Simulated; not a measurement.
# Magnetic state of Ca3Co2O6 from several starts, part 2 of 2

A self-consistent run ends on one state, which hangs on the start. Several orders of Ca3Co2O6 are therefore started and their energies compared.

Plane-wave spin-polarised DFT; first run at PBEsol with U = 3.5 eV on Co d; each input names its own settings.

So far. Step 2 (Order 1, typed as ferro ++++): The run ends ferromagnetic, with moments up to 2.86 μB; some typed moments fell under 0.15 μB.

## (3) Start 2: antiferro ++−−

Level of this step: PBEsol with U = 3.5 eV on Co d; plane-wave spin-polarised DFT, collinear, default PAW files, self-consistent single point.

Opposed moments come next; the k mesh has the same density, so that energies compare.

To compare like with like, the orbital state of the lowest run so far is carried over.

Input file input.yaml:

```yaml
crystal:
  lattice:
    - [4.5212982328, 2.6103727518, 3.4696442475]
    - [-4.5212982328, 2.6103727518, 3.4696442475]
    - [0.0, -5.2207455036, 3.4696442475]
  atoms:
    - { symbol: Ca, position: [0.61876144, 0.25, 0.88123856] }
    - { symbol: Ca, position: [0.25, 0.88123856, 0.61876144] }
    - { symbol: Ca, position: [0.88123856, 0.61876144, 0.25] }
    - { symbol: Ca, position: [0.38123856, 0.75, 0.11876144] }
    - { symbol: Ca, position: [0.11876144, 0.38123856, 0.75] }
    - { symbol: Ca, position: [0.75, 0.11876144, 0.38123856] }
    - { symbol: Co, position: [0.0, 0.0, 0.0], spin: 3.0 }
    - { symbol: Co, position: [0.5, 0.5, 0.5], spin: 3.0 }
    - { symbol: Co, position: [0.25, 0.25, 0.25], spin: -3.0 }
    - { symbol: Co, position: [0.75, 0.75, 0.75], spin: -3.0 }
    - { symbol: O, position: [0.78899049, 0.46200901, 0.59328785] }
    - { symbol: O, position: [0.59328785, 0.78899049, 0.46200901] }
    - { symbol: O, position: [0.46200901, 0.59328785, 0.78899049] }
    - { symbol: O, position: [0.03799099, 0.71100951, 0.90671215] }
    - { symbol: O, position: [0.90671215, 0.03799099, 0.71100951] }
    - { symbol: O, position: [0.71100951, 0.90671215, 0.03799099] }
    - { symbol: O, position: [0.21100951, 0.53799099, 0.40671215] }
    - { symbol: O, position: [0.40671215, 0.21100951, 0.53799099] }
    - { symbol: O, position: [0.53799099, 0.40671215, 0.21100951] }
    - { symbol: O, position: [0.96200901, 0.28899049, 0.09328785] }
    - { symbol: O, position: [0.28899049, 0.09328785, 0.96200901] }
    - { symbol: O, position: [0.09328785, 0.96200901, 0.28899049] }
magnetization:
  spin_polarized: true
kpoints:
  mp_grid: { grid: [6, 6, 6] }
hamiltonian:
  xc: pbesol
  hubbard:
    occupation_matrices:
      a6_more:
        matrix:
          - [0.9925, 0.0, 0.0, 0.0, 0.0]
          - [0.0, 0.5551, 0.0001, -0.2633, 0.0926]
          - [0.0, 0.0001, 0.5551, 0.0926, 0.2634]
          - [0.0, -0.2633, 0.0926, 0.813, 0.0]
          - [0.0, 0.0926, 0.2634, 0.0, 0.8128]
      a6_less:
        matrix:
          - [0.9499, -0.0001, -0.0001, 0.0001, 0.0001]
          - [-0.0001, 0.5795, 0.0, -0.2589, 0.0867]
          - [-0.0001, 0.0, 0.5791, 0.0867, 0.2588]
          - [0.0001, -0.2589, 0.0867, 0.7884, -0.0001]
          - [0.0001, 0.0867, 0.2588, -0.0001, 0.7888]
      a7_more:
        matrix:
          - [0.9925, 0.0, 0.0, 0.0, 0.0]
          - [0.0, 0.5552, 0.0, 0.2633, 0.0926]
          - [0.0, 0.0, 0.555, 0.0926, -0.2633]
          - [0.0, 0.2633, 0.0926, 0.8129, -0.0001]
          - [0.0, 0.0926, -0.2633, -0.0001, 0.8129]
      a7_less:
        matrix:
          - [0.9499, -0.0001, 0.0, 0.0, 0.0002]
          - [-0.0001, 0.5792, 0.0002, 0.2589, 0.0867]
          - [0.0, 0.0002, 0.5794, 0.0867, -0.2588]
          - [0.0, 0.2589, 0.0867, 0.7888, 0.0002]
          - [0.0002, 0.0867, -0.2588, 0.0002, 0.7884]
      a8_more:
        matrix:
          - [0.9974, 0.0, 0.0, -0.0001, 0.0]
          - [0.0, 0.9965, 0.0, 0.0001, -0.0002]
          - [0.0, 0.0, 0.9965, 0.0, 0.0001]
          - [-0.0001, 0.0001, 0.0, 0.9964, -0.0002]
          - [0.0, -0.0002, 0.0001, -0.0002, 0.997]
      a8_less:
        matrix:
          - [0.1408, 0.0072, -0.0088, -0.0117, -0.0021]
          - [0.0072, 0.383, 0.0076, -0.034, 0.0046]
          - [-0.0088, 0.0076, 0.413, -0.1052, -0.0338]
          - [-0.0117, -0.034, -0.1052, 0.907, 0.2138]
          - [-0.0021, 0.0046, -0.0338, 0.2138, 0.2129]
      a9_more:
        matrix:
          - [0.9974, 0.0, 0.0, 0.0001, 0.0]
          - [0.0, 0.9965, 0.0, -0.0001, 0.0]
          - [0.0, 0.0, 0.9965, -0.0002, -0.0001]
          - [0.0001, -0.0001, -0.0002, 0.997, 0.0002]
          - [0.0, 0.0, -0.0001, 0.0002, 0.9964]
      a9_less:
        matrix:
          - [0.1408, -0.004, 0.0107, 0.004, -0.0112]
          - [-0.004, 0.4121, -0.0092, 0.0307, -0.1071]
          - [0.0107, -0.0092, 0.3839, 0.0066, 0.0305]
          - [0.004, 0.0307, 0.0066, 0.2013, -0.1937]
          - [-0.0112, -0.1071, 0.0305, -0.1937, 0.9186]
    sites:
      - { site: 6, l: d, u_eff: 3.5, starting_ns: [{ spin: up, occupation_matrix: a6_more }, { spin: down, occupation_matrix: a6_less }] }
      - { site: 7, l: d, u_eff: 3.5, starting_ns: [{ spin: up, occupation_matrix: a7_more }, { spin: down, occupation_matrix: a7_less }] }
      - { site: 8, l: d, u_eff: 3.5, starting_ns: [{ spin: up, occupation_matrix: a8_less }, { spin: down, occupation_matrix: a8_more }] }
      - { site: 9, l: d, u_eff: 3.5, starting_ns: [{ spin: up, occupation_matrix: a9_less }, { spin: down, occupation_matrix: a9_more }] }
scf:
  occupations: { method: fermi_dirac, width: 0.05 }
  lower_state_search: "off"
checkpoint:
  write: ground.run
  compress: false
  write_wavefunctions: false
  write_every: 100000
```

Run with:

```sh
$ dft run input.yaml --threads 32 --pin off --max-ram 92160MiB --backend cuda --events-out ev --progress --plain --runs-dir out --max-vram 78GiB
```

Numbers of over 12 decimals in the logs are rounded to 6 here.

The program printed:

```text
Warning: crystal.symmetry: narrowed to the stabiliser of the occupation matrices — unitary ops 12 → 1; lowered by the specified shells (site 6, l: d), (site 7, l: d), (site 8, l: d), (site 9, l: d); largest admitted image defect 4.4e-16, smallest excluded 1.0e-4 — at a rounding scale rather than a splitting's, so precision (not physics) most likely lowered the group: (i) a fixed point transcribed at too few decimals — re-emit the block at full precision (to 7 decimals or more, rounded to nearest) from a symmetrised source (a converged report's `n_mat` / `n_mat_spinor`) (of a frozen-density pass: [rest of the remark cut]
[...]
GPU FFT provider: cuFFT
GPU libraries: cuBLAS 13.8.1, cuFFT 12.4.0, cuSOLVER 12.3.2
[...]
Crystal: 22 atoms, lattice volume = 245.698 Å³
Basis set: ecut = 420 eV, 4805 PW (Γ)
Bands: 128, of which v1, the nominal top of the filled ones, is band 100 counted from 1 (99 counted from 0)
Symmetry: 1 space group operations
k-points: 112 of 216 (time reversal used)
[...]
Starting moments: Σ|m| = 12 μB on 4 of 22 sites
[...]
GPU buffer pool allocated for 91125 grid points (all kernels)
[...]
SCF iter   1: F=—  HF=-37878.578567 eV  |F-HF|=—  |Δ(HF+E_count)|=         —  Δρ=1.52e-1 (↑9.18e-2 ↓1.52e-1)  dr2=4.44e1  dr2_m=2.32e1  M=-7.983 μB ∫|m|=9.978 μB  β_m=0.30  ethr=3.10e-3  ⟨swp⟩=6.6  Hψ=118016  notcnv=0  defer=2478
[...]
SCF iter  21: F=-37873.809955 eV  HF=-37873.809955 eV  |F-HF|=2.45e-8  |Δ(HF+E_count)|=   6.08e-8  Δρ=3.62e-6 (↑3.62e-6 ↓2.25e-6)  dr2=3.80e-8  dr2_m=8.17e-9  M=-8.000 μB ∫|m|=8.133 μB  ethr=5.00e-11  ⟨swp⟩=2.0  Hψ=75250  notcnv=0
SCF 1 converged in 21 iterations: F = -37873.809955 eV  dr2 = 3.80e-8
[...]
SCF converged after 21 iterations
Magnetization: -8.0000 μB (96.0000 up, 104.0000 down)
Absolute magnetization: 8.1581 μB (∫|ρ↑−ρ↓|, with the PAW one-centre terms)
[...]
Per-site moments (μB) at R_I (Å): [(-0.00475039, 0.963454), (-0.00490271, 0.963454), (-0.00498124, 0.963454), (-0.00498128, 0.963454), (-0.00475042, 0.963454), (-0.00490272, 0.963454), (-0.054896, 0.787092), (-0.054901, 0.787092), (-2.861166, 0.844915), (-2.861157, 0.844915), (-0.125939, 0.787092), (-0.145886, 0.787092), (-0.131788, 0.787092), (-0.136809, 0.787092), (-0.123844, 0.787092), (-0.143022, 0.787092), (-0.143022, 0.787092), (-0.123843, 0.787092), (-0.136806, 0.787092), (-0.131787, 0.787092), (-0.125939, 0.787092), (-0.145886, 0.787092)]
Free energy (F): -37873.809955 eV
[...]
Internal energy: -37873.809943 eV  (E = F + TS)
E sigma→0 (E₀):  -37873.809949 eV
Entropy (-TS):   -0.000012 eV (-0.001 meV/atom)
Fermi energy:    10.607871 eV
[...]
--- Specified on-site occupations, and those of the state reported ---
  electrons in the specified blocks: 28.9094 specified, 28.9095 found
  site 7 (l=d) ↓: largest change of an orbital's occupation 0.0426; electrons 3.6857 specified, 3.7286 found; spectral distance 0.0517
[...]
site 7 (l=d) ↑: largest change of an orbital's occupation 0.0426; electrons 3.7285 specified, 3.6857 found; spectral distance 0.0516
[...]
Occupation matrices written to <dir>
```

Run time: 10 s. Hardware: 1 × NVIDIA GB200 with 32 threads of Arm Neoverse V2, shared host; peak memory 1.9 GiB.

Site moment by atom:

```csv
atom,site moment (μB)
Ca1,0.00
Ca2,0.00
Ca3,0.00
Ca4,0.00
Ca5,0.00
Ca6,0.00
Co7,-0.05
Co8,-0.05
Co9,-2.86
Co10,-2.86
O11,-0.13
O12,-0.15
O13,-0.13
O14,-0.14
O15,-0.12
O16,-0.14
O17,-0.14
O18,-0.12
O19,-0.14
O20,-0.13
O21,-0.13
O22,-0.15
```

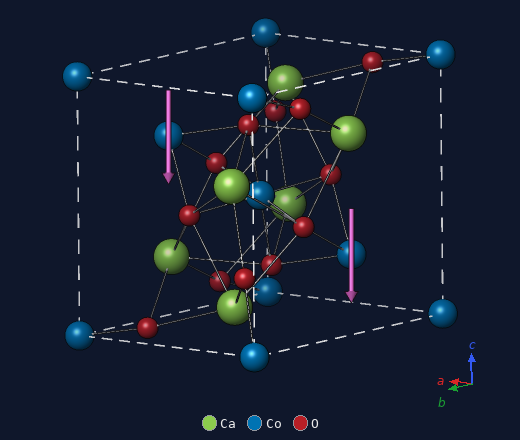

Site moment as arrows, the longest 2.86 μB. Up and down stand for the sign. Arrows give size and sign along the axis of quantisation, drawn up and down the page. Bonds to atoms that aren't drawn are left out. Some periodic images of atoms are drawn too.

The run ends ferromagnetic, with moments up to 2.86 μB; some typed moments fell under 0.15 μB.

## (4) Order 3, typed as antiferro +−+−

A self-consistent run from these starting moments shows which magnetic state they lead to.

To compare like with like, the orbital state of the lowest run so far is carried over.

input.yaml: that of step 3 with these lines changed.

```diff
@@ -13,4 +13,4 @@
     - { symbol: Co, position: [0.0, 0.0, 0.0], spin: 3.0 }
-    - { symbol: Co, position: [0.5, 0.5, 0.5], spin: 3.0 }
-    - { symbol: Co, position: [0.25, 0.25, 0.25], spin: -3.0 }
+    - { symbol: Co, position: [0.5, 0.5, 0.5], spin: -3.0 }
+    - { symbol: Co, position: [0.25, 0.25, 0.25], spin: 3.0 }
     - { symbol: Co, position: [0.75, 0.75, 0.75], spin: -3.0 }
@@ -46,6 +46,6 @@
           - [0.9499, -0.0001, -0.0001, 0.0001, 0.0001]
-          - [-0.0001, 0.5795, 0.0, -0.2589, 0.0867]
+          - [-0.0001, 0.5795, 0.0, -0.2588, 0.0868]
           - [-0.0001, 0.0, 0.5791, 0.0867, 0.2588]
-          - [0.0001, -0.2589, 0.0867, 0.7884, -0.0001]
-          - [0.0001, 0.0867, 0.2588, -0.0001, 0.7888]
+          - [0.0001, -0.2588, 0.0867, 0.7884, -0.0001]
+          - [0.0001, 0.0868, 0.2588, -0.0001, 0.7888]
       a7_more:
@@ -54,4 +54,4 @@
           - [0.0, 0.5552, 0.0, 0.2633, 0.0926]
-          - [0.0, 0.0, 0.555, 0.0926, -0.2633]
-          - [0.0, 0.2633, 0.0926, 0.8129, -0.0001]
+          - [0.0, 0.0, 0.555, 0.0925, -0.2633]
+          - [0.0, 0.2633, 0.0925, 0.8129, -0.0001]
           - [0.0, 0.0926, -0.2633, -0.0001, 0.8129]
@@ -60,5 +60,5 @@
           - [0.9499, -0.0001, 0.0, 0.0, 0.0002]
-          - [-0.0001, 0.5792, 0.0002, 0.2589, 0.0867]
-          - [0.0, 0.0002, 0.5794, 0.0867, -0.2588]
-          - [0.0, 0.2589, 0.0867, 0.7888, 0.0002]
+          - [-0.0001, 0.5792, 0.0002, 0.2588, 0.0867]
+          - [0.0, 0.0002, 0.5794, 0.0868, -0.2588]
+          - [0.0, 0.2588, 0.0868, 0.7888, 0.0002]
           - [0.0002, 0.0867, -0.2588, 0.0002, 0.7884]
@@ -73,7 +73,7 @@
         matrix:
-          - [0.1408, 0.0072, -0.0088, -0.0117, -0.0021]
-          - [0.0072, 0.383, 0.0076, -0.034, 0.0046]
-          - [-0.0088, 0.0076, 0.413, -0.1052, -0.0338]
-          - [-0.0117, -0.034, -0.1052, 0.907, 0.2138]
-          - [-0.0021, 0.0046, -0.0338, 0.2138, 0.2129]
+          - [0.1408, 0.0073, -0.0087, -0.0121, -0.0022]
+          - [0.0073, 0.3829, 0.0076, -0.034, 0.0046]
+          - [-0.0087, 0.0076, 0.413, -0.1052, -0.0338]
+          - [-0.0121, -0.034, -0.1052, 0.9071, 0.2137]
+          - [-0.0022, 0.0046, -0.0338, 0.2137, 0.2128]
       a9_more:
@@ -87,11 +87,11 @@
         matrix:
-          - [0.1408, -0.004, 0.0107, 0.004, -0.0112]
-          - [-0.004, 0.4121, -0.0092, 0.0307, -0.1071]
-          - [0.0107, -0.0092, 0.3839, 0.0066, 0.0305]
-          - [0.004, 0.0307, 0.0066, 0.2013, -0.1937]
-          - [-0.0112, -0.1071, 0.0305, -0.1937, 0.9186]
+          - [0.1408, -0.0039, 0.0107, 0.0041, -0.0116]
+          - [-0.0039, 0.4121, -0.0092, 0.0307, -0.1071]
+          - [0.0107, -0.0092, 0.3838, 0.0065, 0.0305]
+          - [0.0041, 0.0307, 0.0065, 0.2014, -0.1938]
+          - [-0.0116, -0.1071, 0.0305, -0.1938, 0.9185]
     sites:
       - { site: 6, l: d, u_eff: 3.5, starting_ns: [{ spin: up, occupation_matrix: a6_more }, { spin: down, occupation_matrix: a6_less }] }
-      - { site: 7, l: d, u_eff: 3.5, starting_ns: [{ spin: up, occupation_matrix: a7_more }, { spin: down, occupation_matrix: a7_less }] }
-      - { site: 8, l: d, u_eff: 3.5, starting_ns: [{ spin: up, occupation_matrix: a8_less }, { spin: down, occupation_matrix: a8_more }] }
+      - { site: 7, l: d, u_eff: 3.5, starting_ns: [{ spin: up, occupation_matrix: a7_less }, { spin: down, occupation_matrix: a7_more }] }
+      - { site: 8, l: d, u_eff: 3.5, starting_ns: [{ spin: up, occupation_matrix: a8_more }, { spin: down, occupation_matrix: a8_less }] }
       - { site: 9, l: d, u_eff: 3.5, starting_ns: [{ spin: up, occupation_matrix: a9_less }, { spin: down, occupation_matrix: a9_more }] }
```

The program printed:

```text
[...]
GPU FFT provider: cuFFT
GPU libraries: cuBLAS 13.8.1, cuFFT 12.4.0, cuSOLVER 12.3.2
[...]
Crystal: 22 atoms, lattice volume = 245.698 Å³
Basis set: ecut = 420 eV, 4805 PW (Γ)
Bands: 128, of which v1, the nominal top of the filled ones, is band 100 counted from 1 (99 counted from 0)
Symmetry: 1 space group operations
k-points: 112 of 216 (time reversal used)
[...]
Free energy (F): -37873.800338 eV
[...]
Internal energy: -37873.800332 eV  (E = F + TS)
E sigma→0 (E₀):  -37873.800335 eV
Entropy (-TS):   -0.000006 eV (-0.000 meV/atom)
Fermi energy:    10.577857 eV
[...]
--- Specified on-site occupations, and those of the state reported ---
  electrons in the specified blocks: 28.9092 specified, 28.9087 found
[...]
Occupation matrices written to <dir>
[key lines of the parts left out:]
SCF converged after 24 iterations
Magnetization: -0.0000 μB (100.0000 up, 100.0000 down)
```

Run time: 15 s. Hardware: 1 × NVIDIA GB200 with 32 threads; peak memory 2 GiB.

Site moment by atom:

```csv
atom,site moment (μB)
Ca1,0.01
Ca2,0.01
Ca3,0.01
Ca4,-0.01
Ca5,-0.01
Ca6,-0.01
Co7,0.00
Co8,0.00
Co9,2.86
Co10,-2.86
O11,-0.12
O12,-0.14
O13,-0.13
O14,-0.13
O15,-0.12
O16,-0.14
O17,0.14
O18,0.12
O19,0.13
O20,0.13
O21,0.12
O22,0.14
```

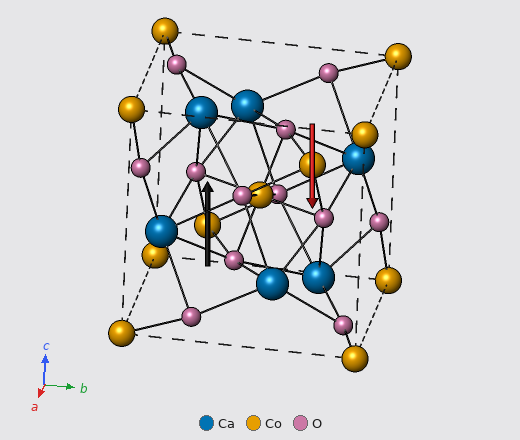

Site moment as arrows, the longest 2.86 μB. Up and down stand for the sign. Arrows give size and sign along the axis of quantisation, drawn up and down the page. The two directions have two colours. Bonds to atoms that aren't drawn are left out. Some periodic images of atoms are drawn too.

The run ends antiferromagnetic, with moments up to 2.86 μB; some typed moments fell under 0.15 μB, 0.437 meV an atom above the first run in free energy.

## (5) Order 4, typed as ferri +++−

A self-consistent run from these starting moments shows which magnetic state they lead to.

To compare like with like, the orbital state of the lowest run so far is carried over.

input.yaml: that of step 4 with these lines changed.

```diff
@@ -13,3 +13,3 @@
     - { symbol: Co, position: [0.0, 0.0, 0.0], spin: 3.0 }
-    - { symbol: Co, position: [0.5, 0.5, 0.5], spin: -3.0 }
+    - { symbol: Co, position: [0.5, 0.5, 0.5], spin: 3.0 }
     - { symbol: Co, position: [0.25, 0.25, 0.25], spin: 3.0 }
@@ -94,3 +94,3 @@
       - { site: 6, l: d, u_eff: 3.5, starting_ns: [{ spin: up, occupation_matrix: a6_more }, { spin: down, occupation_matrix: a6_less }] }
-      - { site: 7, l: d, u_eff: 3.5, starting_ns: [{ spin: up, occupation_matrix: a7_less }, { spin: down, occupation_matrix: a7_more }] }
+      - { site: 7, l: d, u_eff: 3.5, starting_ns: [{ spin: up, occupation_matrix: a7_more }, { spin: down, occupation_matrix: a7_less }] }
       - { site: 8, l: d, u_eff: 3.5, starting_ns: [{ spin: up, occupation_matrix: a8_more }, { spin: down, occupation_matrix: a8_less }] }
```

The program printed:

```text
[...]
GPU FFT provider: cuFFT
GPU libraries: cuBLAS 13.8.1, cuFFT 12.4.0, cuSOLVER 12.3.2
[...]
Crystal: 22 atoms, lattice volume = 245.698 Å³
Basis set: ecut = 420 eV, 4805 PW (Γ)
Bands: 128, of which v1, the nominal top of the filled ones, is band 100 counted from 1 (99 counted from 0)
Symmetry: 1 space group operations
k-points: 112 of 216 (time reversal used)
[...]
Free energy (F): -37873.800338 eV
[...]
Internal energy: -37873.800332 eV  (E = F + TS)
E sigma→0 (E₀):  -37873.800335 eV
Entropy (-TS):   -0.000006 eV (-0.000 meV/atom)
Fermi energy:    10.577836 eV
[...]
--- Specified on-site occupations, and those of the state reported ---
  electrons in the specified blocks: 28.9092 specified, 28.9087 found
[...]
Occupation matrices written to <dir>
[key lines of the parts left out:]
SCF converged after 24 iterations
Magnetization: -0.0000 μB (100.0000 up, 100.0000 down)
```

The job ended after 21 s (1 × NVIDIA GB200 with 32 threads; peak memory 1.8 GiB; 6.7 min of CPU time).

The run ends antiferromagnetic, with moments up to 2.86 μB; some typed moments fell under 0.15 μB, 0.437 meV an atom above the first run in free energy.

## (6) Start 5: ferro ++++

The same order again, its shells started from the orbital state of the lowest run.

input.yaml: that of step 5 with these lines changed.

```diff
@@ -15,3 +15,3 @@
     - { symbol: Co, position: [0.25, 0.25, 0.25], spin: 3.0 }
-    - { symbol: Co, position: [0.75, 0.75, 0.75], spin: -3.0 }
+    - { symbol: Co, position: [0.75, 0.75, 0.75], spin: 3.0 }
     - { symbol: O, position: [0.78899049, 0.46200901, 0.59328785] }
@@ -96,3 +96,3 @@
       - { site: 8, l: d, u_eff: 3.5, starting_ns: [{ spin: up, occupation_matrix: a8_more }, { spin: down, occupation_matrix: a8_less }] }
-      - { site: 9, l: d, u_eff: 3.5, starting_ns: [{ spin: up, occupation_matrix: a9_less }, { spin: down, occupation_matrix: a9_more }] }
+      - { site: 9, l: d, u_eff: 3.5, starting_ns: [{ spin: up, occupation_matrix: a9_more }, { spin: down, occupation_matrix: a9_less }] }
 scf:
```

The program printed:

```text
[...]
GPU FFT provider: cuFFT
GPU libraries: cuBLAS 13.8.1, cuFFT 12.4.0, cuSOLVER 12.3.2
[...]
Crystal: 22 atoms, lattice volume = 245.698 Å³
Basis set: ecut = 420 eV, 4805 PW (Γ)
Bands: 128, of which v1, the nominal top of the filled ones, is band 100 counted from 1 (99 counted from 0)
Symmetry: 1 space group operations
k-points: 112 of 216 (time reversal used)
[...]
Free energy (F): -37873.809955 eV
[...]
Internal energy: -37873.809943 eV  (E = F + TS)
E sigma→0 (E₀):  -37873.809949 eV
Entropy (-TS):   -0.000012 eV (-0.001 meV/atom)
Fermi energy:    10.607838 eV
[...]
--- Specified on-site occupations, and those of the state reported ---
  electrons in the specified blocks: 28.9092 specified, 28.9095 found
[...]
Occupation matrices written to <dir>
[key lines of the parts left out:]
SCF converged after 24 iterations
Magnetization: 8.0000 μB (104.0000 up, 96.0000 down)
```

It took 11 s on 1 × NVIDIA GB200 with 32 threads; peak memory 2 GiB; 3.2 min of CPU time.

The run ends ferromagnetic, with moments up to 2.86 μB; some typed moments fell under 0.15 μB.

It ends on the same state as the earlier run of this order.

## (7) Ranking

Lowest of the starts tried; no proof of the ground state; magnetic atoms are those with over 0.25 μB in the lowest state with moments; «order kept» is no where a typed moment turned over or fell under 0.15 μB. Ranking, by row:

```csv
typed order,final state,order kept,energy over the lowest (meV an atom),energy (meV a magnetic atom),largest moment (μB),net moment (μB a cell),atoms
antiferro ++--,ferromagnetic,no,0,0,2.861,-8,22
ferro ++++,ferromagnetic,no,0,0,2.861,8,22
ferri +++-,antiferromagnetic,no,0.437,4.808,2.861,0,22
antiferro +-+-,antiferromagnetic,no,0.437,4.809,2.861,0,22
```

## (8) Summary of results

- lowest state found: ferromagnetic (typed antiferro ++−−)
- largest site moment in that state: 2.86 μB
- net moment a cell in that state: -8 μB
- next state: antiferromagnetic, 4.81 meV a magnetic atom higher

In words: Of the runs that finished, the ferromagnetic state from the start «antiferro ++−−» lies lowest, with moments up to 2.86 μB, 4.8 meV a magnetic atom below the next, an antiferromagnetic state. A coupling run on the lowest state with moments reads a negative rotation (-5.9 meV a cell at q = (0.33, 0.33, 0.33) of its cell, a point of a coarse mesh), so another order, collinear or not, may lie lower; for orders in the ranking the self-consistent energies outweigh this reading.

To bear in mind: Only 2 distinct end states were reached, which is no proof of the ground state: further patterns and wavevectors are not in the ranking. The cell is a computed entry of a database, at its computed volume; whether it is the phase that this substance takes at low temperature was not checked, so the results belong to this structure alone. The program's own search for lower states was off in the run that this rests on.

[Logs and program files are shortened in this print: banners, set-up blocks, solver, clock and traceback lines can be left out without a mark of their own.]

[Logs are printed without paths, hosts, clocks, repeated set-up lines and the standing remarks that a program may print on its own settings, such as how far it seeks lower states.]

[Hosts, paths, dates, database ids (printed as entryN), source tags and the programs' standing remarks are cut or masked in the printed files.]

[Where a cell is said to come from a database of computed structures, the database is the Materials Project.]
